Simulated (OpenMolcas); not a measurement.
Multiconfigurational calculation, with input and output: Ni²⁺

System: Ni²⁺, among 2 point charges of −1.25 e at 2.11 Å, linear (D∞h), whose field is part of the energies.
Method: state-averaged CASSCF, active space 8 electrons in the shell 3d, basis ANO-RCC-VDZP, DKH2 scalar Hamiltonian, spin-orbit coupling by RASSI with atomic mean-field integrals (OpenMolcas).

Output (extracts):
```
--- SEWARD ---
Basis set label: NI.ANO-RCC...5S4P2D1F.

      Electronic valence basis set:
      ------------------
      Associated Effective Charge  28.000000 au
      Associated Actual Charge     28.000000 au
      Nuclear Model: Point charge

      Shell  nPrim  nBasis  Cartesian Spherical Contaminant
         s      21       5        X
         p      15       4        X
         d      10       2                 X
         f       6       1                 X
                  Relativistic Douglas-Kroll-Hess integrals:
                    - DKH order of Hamiltonian: 2
                    - DKH order of Properties : 0
                  Atomic mean-field integrals
--- RASSCF ---
Wave function specifications:
      -----------------------------

      Number of closed shell electrons          18
      Number of electrons in active shells       8
      Max number of holes in RAS1 space          0
      Max nr of electrons in RAS3 space          0
      Number of inactive orbitals                9
      Number of active orbitals                  5
      Number of secondary orbitals              20
      Spin quantum number                      1.0
      State symmetry                             1
Orbital specifications:
      -----------------------

      Symmetry species                           1   2
                                                ag  au
      Frozen orbitals                            0   0
      Inactive orbitals                          3   6
      Active orbitals                            5   0
      RAS1 orbitals                              0   0
      RAS2 orbitals                              5   0
      RAS3 orbitals                              0   0
      Secondary orbitals                         7  13
      Deleted orbitals                           0   0
      Number of basis functions                 15  19
      Number of CSFs                            10
      Number of root(s) required                10
      Iter CI   SX   CI       RASSCF       Energy    max ROT     max BLB   max BLB  Level Ln srch  Step   QN
          iter iter root      energy       change     param      element    value   shift minimum  type update
 Nr of preliminary CI iterations:   1
      Total energies have been shifted. Add                -1000.00 au
        1   1    6    0  -519.32864533    0.00E+00  -9.41E-02    6  13 1  3.50E-01*  0.00   0.00    SX    NO
        2   1    6    0  -519.35539169   -2.67E-02* -7.30E-02    5  11 2  2.90E-01*  0.03   0.00    SX    NO
        3   1    6    0  -519.36190963   -6.52E-03* -6.80E-02    6  12 2 -2.52E-01*  0.00   0.00    SX    NO
        4   1    6    0  -519.36976895   -7.86E-03* -6.49E-02    5  11 2  2.36E-01*  0.01   0.00    SX    NO
        5   1    6    0  -519.37087421   -1.11E-03* -2.79E-02    6  12 2 -2.29E-01*  0.00   0.51    LS   YES
        6   1    6    0  -519.41238198   -4.15E-02*  4.74E-03    7  14 1  2.80E-02*  0.00   1.15    QN   YES
        7   1    5    0  -519.41309012   -7.08E-04* -1.15E-03    6  13 1 -2.38E-03*  0.00   0.93    QN   YES
        8   1    4    0  -519.41309652   -6.40E-06* -4.26E-04    6   9 1  3.53E-04*  0.00   1.08    QN   YES
        9   1    4    0  -519.41309680   -2.73E-07*  1.62E-04    6   9 1  9.12E-05   0.00   1.37    QN   YES
       10   1    3    0  -519.41309682   -2.91E-08*  1.89E-06    8  15 1  9.69E-06   0.00   1.02    QN   YES
       11   1    2    0  -519.41309682   -7.62E-11  -4.74E-07    6  13 1 -1.24E-06   0.00   1.11    QN   YES
      Convergence after 11 iterations
       12   1    2    0  -519.41309682   -4.55E-13  -4.74E-07    6  13 1 -2.61E-07   0.00   1.11    QN   YES
      Natural orbitals and occupation numbers for root  1
      sym 1:   1.214946   1.785054   2.000000   1.214946   1.785054
      Natural orbitals and occupation numbers for root  2
      sym 1:   2.000000   1.214946   1.214946   1.785054   1.785054
      Natural orbitals and occupation numbers for root  3
      sym 1:   1.898485   1.101515   2.000000   1.101515   1.898485
::    RASSCF root number  1 Total energy:  -1519.44613003
::    RASSCF root number  2 Total energy:  -1519.44613003
::    RASSCF root number  3 Total energy:  -1519.44594927
::    RASSCF root number  4 Total energy:  -1519.44141658
::    RASSCF root number  5 Total energy:  -1519.44141658
::    RASSCF root number  6 Total energy:  -1519.43150234
::    RASSCF root number  7 Total energy:  -1519.43150234
::    RASSCF root number  8 Total energy:  -1519.35874636
::    RASSCF root number  9 Total energy:  -1519.35874636
::    RASSCF root number 10 Total energy:  -1519.32942837
--- RASSCF ---
Wave function specifications:
      -----------------------------

      Number of closed shell electrons          18
      Number of electrons in active shells       8
      Max number of holes in RAS1 space          0
      Max nr of electrons in RAS3 space          0
      Number of inactive orbitals                9
      Number of active orbitals                  5
      Number of secondary orbitals              20
      Spin quantum number                      0.0
      State symmetry                             1
Orbital specifications:
      -----------------------

      Symmetry species                           1   2
                                                ag  au
      Frozen orbitals                            0   0
      Inactive orbitals                          3   6
      Active orbitals                            5   0
      RAS1 orbitals                              0   0
      RAS2 orbitals                              5   0
      RAS3 orbitals                              0   0
      Secondary orbitals                         7  13
      Deleted orbitals                           0   0
      Number of basis functions                 15  19
      Number of CSFs                            15
      Number of root(s) required                15
      Iter CI   SX   CI       RASSCF       Energy    max ROT     max BLB   max BLB  Level Ln srch  Step   QN
          iter iter root      energy       change     param      element    value   shift minimum  type update
 Nr of preliminary CI iterations:   1
      Total energies have been shifted. Add                -1000.00 au
        1   1    5    0  -519.32843420    0.00E+00   3.37E-03    8  15 1 -1.08E-02*  0.00   0.00    SX    NO
        2   1    5    0  -519.32847845   -4.42E-05* -2.90E-03    6  12 2 -1.20E-02*  0.00   0.00    SX    NO
        3   1    5    0  -519.32847394    4.51E-06* -3.06E-03    6  12 2  1.06E-02*  0.00   0.00    SX    NO
        4   1    5    0  -519.32846695    6.99E-06* -3.17E-03    6  12 2 -1.12E-02*  0.00   0.00    SX    NO
        5   1    5    0  -519.32846009    6.86E-06* -2.27E-03    6  12 2  1.16E-02*  0.00   0.49    SX   YES
        6   1    5    0  -519.32855178   -9.17E-05* -6.56E-04    6  12 2 -4.73E-03*  0.00   0.71    QN   YES
        7   1    4    0  -519.32857026   -1.85E-05* -3.92E-06    8  15 1  2.37E-05   0.00   1.01    QN   YES
        8   1    3    0  -519.32857026   -5.29E-10  -1.17E-06    6   9 1  1.12E-06   0.00   1.02    QN   YES
      Convergence after  8 iterations
        9   1    3    0  -519.32857026   -7.28E-12  -1.17E-06    6   9 1  4.57E-07   0.00   1.02    QN   YES
      Natural orbitals and occupation numbers for root  1
      sym 1:   1.540865   1.459135   1.459135   2.000000   1.540865
      Natural orbitals and occupation numbers for root  2
      sym 1:   2.000000   1.540865   1.459135   1.459135   1.540865
      Natural orbitals and occupation numbers for root  3
      sym 1:   0.572010   1.721416   1.992579   1.992579   1.721416
::    RASSCF root number  1 Total energy:  -1519.37398141
::    RASSCF root number  2 Total energy:  -1519.37398141
::    RASSCF root number  3 Total energy:  -1519.37038771
::    RASSCF root number  4 Total energy:  -1519.36732630
::    RASSCF root number  5 Total energy:  -1519.36732630
::    RASSCF root number  6 Total energy:  -1519.34000617
::    RASSCF root number  7 Total energy:  -1519.33896657
::    RASSCF root number  8 Total energy:  -1519.33896657
::    RASSCF root number  9 Total energy:  -1519.33291076
::    RASSCF root number 10 Total energy:  -1519.33291076
::    RASSCF root number 11 Total energy:  -1519.31825449
::    RASSCF root number 12 Total energy:  -1519.31825449
::    RASSCF root number 13 Total energy:  -1519.29896967
::    RASSCF root number 14 Total energy:  -1519.29896967
::    RASSCF root number 15 Total energy:  -1519.15734164
--- RASSI ---
SPIN-FREE ENERGIES:
  (Shifted by EMIN (a.u.) =      -1519.4461300303)

 SF State       Relative EMIN(au)   Rel lowest level(eV)    D:o, cm**(-1)      L_eff

     1             0.0000000000        0.0000000000              0.0000         3.0
     2             0.0000000000        0.0000000000              0.0000         3.0
     3             0.0001807604        0.0049187412             39.6723         3.0
     4             0.0047134486        0.1282594697           1034.4824         3.0
     5             0.0047134486        0.1282594697           1034.4824         3.0
     6             0.0146276924        0.3980397878           3210.4074         3.0
     7             0.0146276924        0.3980397878           3210.4074         3.0
    11             0.0721486188        1.9632639321          15834.7915         2.0
    12             0.0721486188        1.9632639321          15834.7915         2.0
    13             0.0757423178        2.0610534645          16623.5173         2.5
    14             0.0788037310        2.1443587621          17295.4198         2.4
    15             0.0788037310        2.1443587621          17295.4198         2.4
     8             0.0873836731        2.3778308803          19178.4994         1.1
     9             0.0873836731        2.3778308803          19178.4994         1.1
    16             0.1061238594        2.8877773293          23291.4949         3.6
    17             0.1071634574        2.9160662301          23519.6603         3.8
    18             0.1071634574        2.9160662301          23519.6603         3.8
    19             0.1132192747        3.0808534140          24848.7586         4.0
    20             0.1132192747        3.0808534140          24848.7586         4.0
    10             0.1167016648        3.1756140763          25613.0549         1.1
    21             0.1278755413        3.4796707461          28065.4373         4.0
    22             0.1278755413        3.4796707461          28065.4373         4.0
    23             0.1471603629        4.0044374759          32297.9664         4.0
    24             0.1471603629        4.0044374759          32297.9664         4.0
    25             0.2887883910        7.8583324516          63381.7257         0.1
     Dipole printing threshold changed to   1.00000000E+00
Eigenvalues of complex Hamiltonian:
   -----------------------------------
  (Shifted by EMIN (a.u.) =      -1519.4461300303)

 SO State       Relative EMIN(au)   Rel lowest level(eV)    D:o, cm**(-1)     J-value

     1            -0.0046706994        0.0000000000              0.0000         4.0
     2            -0.0043571008        0.0085334546             68.8270         3.8
     3            -0.0043571008        0.0085334546             68.8270         3.8
     4            -0.0032416117        0.0388874589            313.6485         3.4
     5            -0.0032416117        0.0388874589            313.6485         3.4
     6             0.0009965751        0.1542143968           1243.8230         2.7
     7             0.0009965751        0.1542143968           1243.8230         2.7
     8             0.0015491453        0.1692505967           1365.0981         3.0
     9             0.0028514635        0.2046884804           1650.9239         2.7
    10             0.0028514635        0.2046884804           1650.9239         2.7
    11             0.0057165604        0.2826517396           2279.7400         2.3
    12             0.0057165604        0.2826517396           2279.7400         2.3
    13             0.0059618013        0.2893250845           2333.5642         2.0
    14             0.0090842648        0.3742916436           3018.8657         2.0
    15             0.0090842648        0.3742916436           3018.8657         2.0
    16             0.0098871371        0.3961389134           3195.0758         1.6
    17             0.0098871371        0.3961389134           3195.0758         1.6
    18             0.0151789354        0.5401360803           4356.4913         1.5
    19             0.0151789354        0.5401360803           4356.4913         1.5
    20             0.0194274538        0.6557441548           5288.9333         1.3
    21             0.0194274538        0.6557441548           5288.9333         1.3
    22             0.0713855138        2.0695949942          16692.4094         1.1
    23             0.0713855138        2.0695949942          16692.4094         1.1
    24             0.0754217717        2.1794271674          17578.2656         2.5
    25             0.0777316928        2.2422833229          18085.2347         2.1
    26             0.0777316928        2.2422833229          18085.2347         2.1
    27             0.0870581834        2.4960700613          20132.1628         1.1
    28             0.0870581834        2.4960700613          20132.1628         1.1
    29             0.0883588624        2.5314633384          20417.6288         1.6
    30             0.0883588624        2.5314633384          20417.6288         1.6
    31             0.0888882517        2.5458687569          20533.8163         1.3
    32             0.0889220963        2.5467897134          20541.2443         1.1
    33             0.1060744633        3.0135293977          24305.7538         3.6
    34             0.1072582130        3.0457408673          24565.5568         3.6
    35             0.1072582130        3.0457408673          24565.5568         3.6
    36             0.1133287444        3.2109284431          25897.8844         3.5
    37             0.1133287444        3.2109284431          25897.8844         3.5
    38             0.1171069081        3.3137375145          26727.0955         1.4
    39             0.1171069081        3.3137375145          26727.0955         1.4
    40             0.1172313572        3.3171239484          26754.4090         1.6
    41             0.1279536034        3.6088911291          29107.6700         2.9
Weights of the five most important spin-orbit-free states for each spin-orbit state.

 SO State  Total energy (au)           Spin-free states, spin, and weights
 -------------------------------------------------------------------------------------------------------
    1        -0.004671       3 1.0  0.5566    1 1.0  0.2211    2 1.0  0.2211   13 0.0  0.0007   16 0.0  0.0005
    2        -0.004357       2 1.0  0.4924    3 1.0  0.4055    1 1.0  0.0544    5 1.0  0.0234    4 1.0  0.0234
    3        -0.004357       1 1.0  0.4924    3 1.0  0.4055    2 1.0  0.0544    4 1.0  0.0234    5 1.0  0.0234
    4        -0.003242       1 1.0  0.4110    2 1.0  0.4110    5 1.0  0.1041    4 1.0  0.0702    6 1.0  0.0015
    5        -0.003242       2 1.0  0.4110    1 1.0  0.4110    4 1.0  0.1041    5 1.0  0.0702    7 1.0  0.0015
    6         0.000997       5 1.0  0.4796    4 1.0  0.4796    7 1.0  0.0201    6 1.0  0.0201   21 0.0  0.0003
    7         0.000997       5 1.0  0.4796    4 1.0  0.4796    6 1.0  0.0201    7 1.0  0.0201   22 0.0  0.0003
    8         0.001549       2 1.0  0.5000    1 1.0  0.5000    8 1.0  0.0000    9 1.0  0.0000    3 1.0  0.0000
    9         0.002851       3 1.0  0.5702    2 1.0  0.1661    1 1.0  0.1291    5 1.0  0.0670    4 1.0  0.0670
   10         0.002851       3 1.0  0.5702    1 1.0  0.1661    2 1.0  0.1291    5 1.0  0.0670    4 1.0  0.0670
   11         0.005717       5 1.0  0.7931    1 1.0  0.0882    2 1.0  0.0882    6 1.0  0.0146    7 1.0  0.0146
   12         0.005717       4 1.0  0.7931    1 1.0  0.0882    2 1.0  0.0882    6 1.0  0.0146    7 1.0  0.0146
```

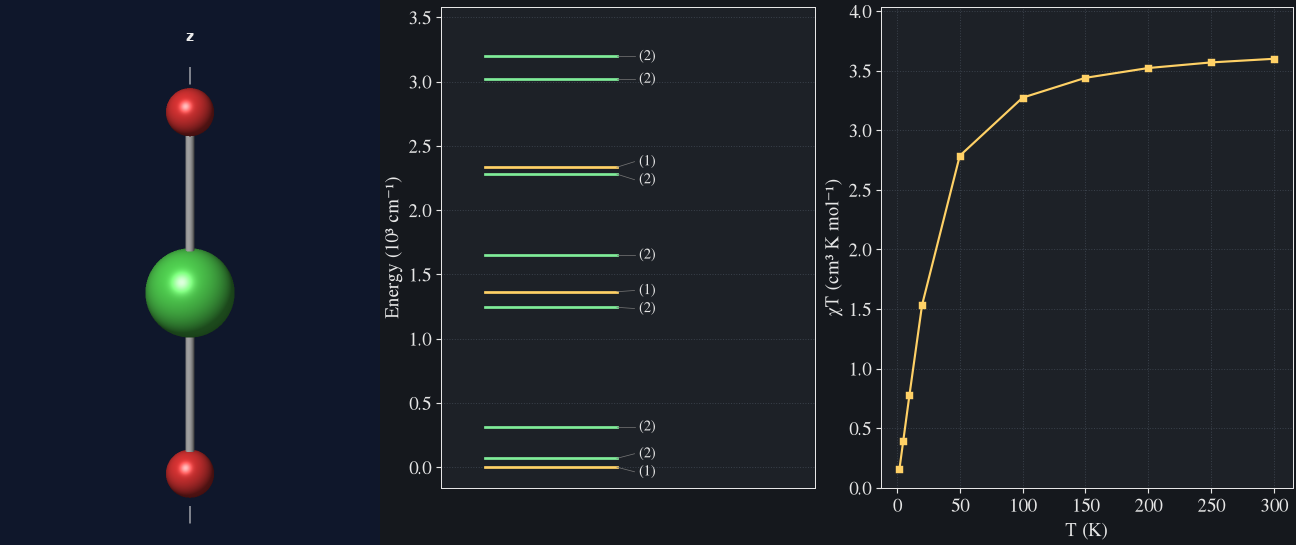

*Ni²⁺ (3d⁸) among 2 point charges of −1.25 e at 2.11 Å, arranged as: linear (D∞h), with its levels and susceptibility. Labels give the representation in O, Td, D4 or D3 as the site allows (double group for half-integer spin) where it could be assigned and, in brackets, the degeneracy; spin-free states, where drawn, share the zero of the spin-orbit levels. Powder susceptibility by Van Vleck's formula.*

The ground level is non-degenerate, 100 % from states of spin multiplicity 3. The next level lies at 69 cm⁻¹. χT is 0.156 cm³ K mol⁻¹ at 2 K and 3.60 at 300 K, an effective moment of 5.37 μB.

The input:
```
&GATEWAY
Coord
1

Ni 0.0 0.0 0.0
Basis=ANO-RCC-VDZP
Group=XYZ
NoMove
AngMom=0.0 0.0 0.0
AMFI
XField
1 Angstrom 0
0.000000 0.000000 2.110000 -1.250000
&SEWARD
&RASSCF
FileOrb=start.orb
Symmetry=1
Spin=3
nActEl=8 0 0
Inactive=3 6
Ras2=5 0
CIRoot=10 10 1
SDav=10
CIMx=300
Iter=120 100
PrWF=0.3
OrbListing=Nothing
MaxOrb=0
>>> COPY $Project.JobIph JOB001
&RASSCF
FileOrb=start.orb
Symmetry=1
Spin=1
nActEl=8 0 0
Inactive=3 6
Ras2=5 0
CIRoot=15 15 1
SDav=15
CIMx=300
Iter=120 100
PrWF=0.3
OrbListing=Nothing
MaxOrb=0
>>> COPY $Project.JobIph JOB002
&RASSI
NrOfJobIphs=2 10 15
1 2 3 4 5 6 7 8 9 10
1 2 3 4 5 6 7 8 9 10 11 12 13 14 15
IphNames
JOB001
JOB002
EJob
SpinOrbit
DIPRint=1.0
SOCoupling=1000.0
Subsets=2
Property=9
'ANGMOM' 1 'ANGMOM' 2 'ANGMOM' 3 'MLTPL  1' 1 'MLTPL  1' 2 'MLTPL  1' 3
'AMFI' 1 'AMFI' 2 'AMFI' 3
SOProperty=3
'ANGMOM' 1 'ANGMOM' 2 'ANGMOM' 3
```

The file start.orb holds starting orbitals from an earlier step. A driver script formed the levels outside the program, from RASSI's spin-orbit matrix and the active-space energies, averaged over the components of each term or state.

Launched with:
```bash
OMP_NUM_THREADS=1 MOLCAS_MEM=1689 MOLCAS_PROJECT=a pymolcas a.inp > a.log  # once for each step of the input, in one work folder
```

Results in brief:

- outcome: converged
- energy of the lowest spin-free term: −1519.44613 hartree
- energy of the lowest spin-orbit level: −1519.45080 hartree
- largest spread among components of a term: 0.0 cm⁻¹
- hardware: 1 thread of Arm Neoverse V1, 24 GiB of memory available, shared host
- wall time: 5.5 s

Notes:

Without dynamic correlation the splittings between terms come out too large, often by 20 to 50 %. Limits: point charges lack covalency, field too small at true ligand charges.
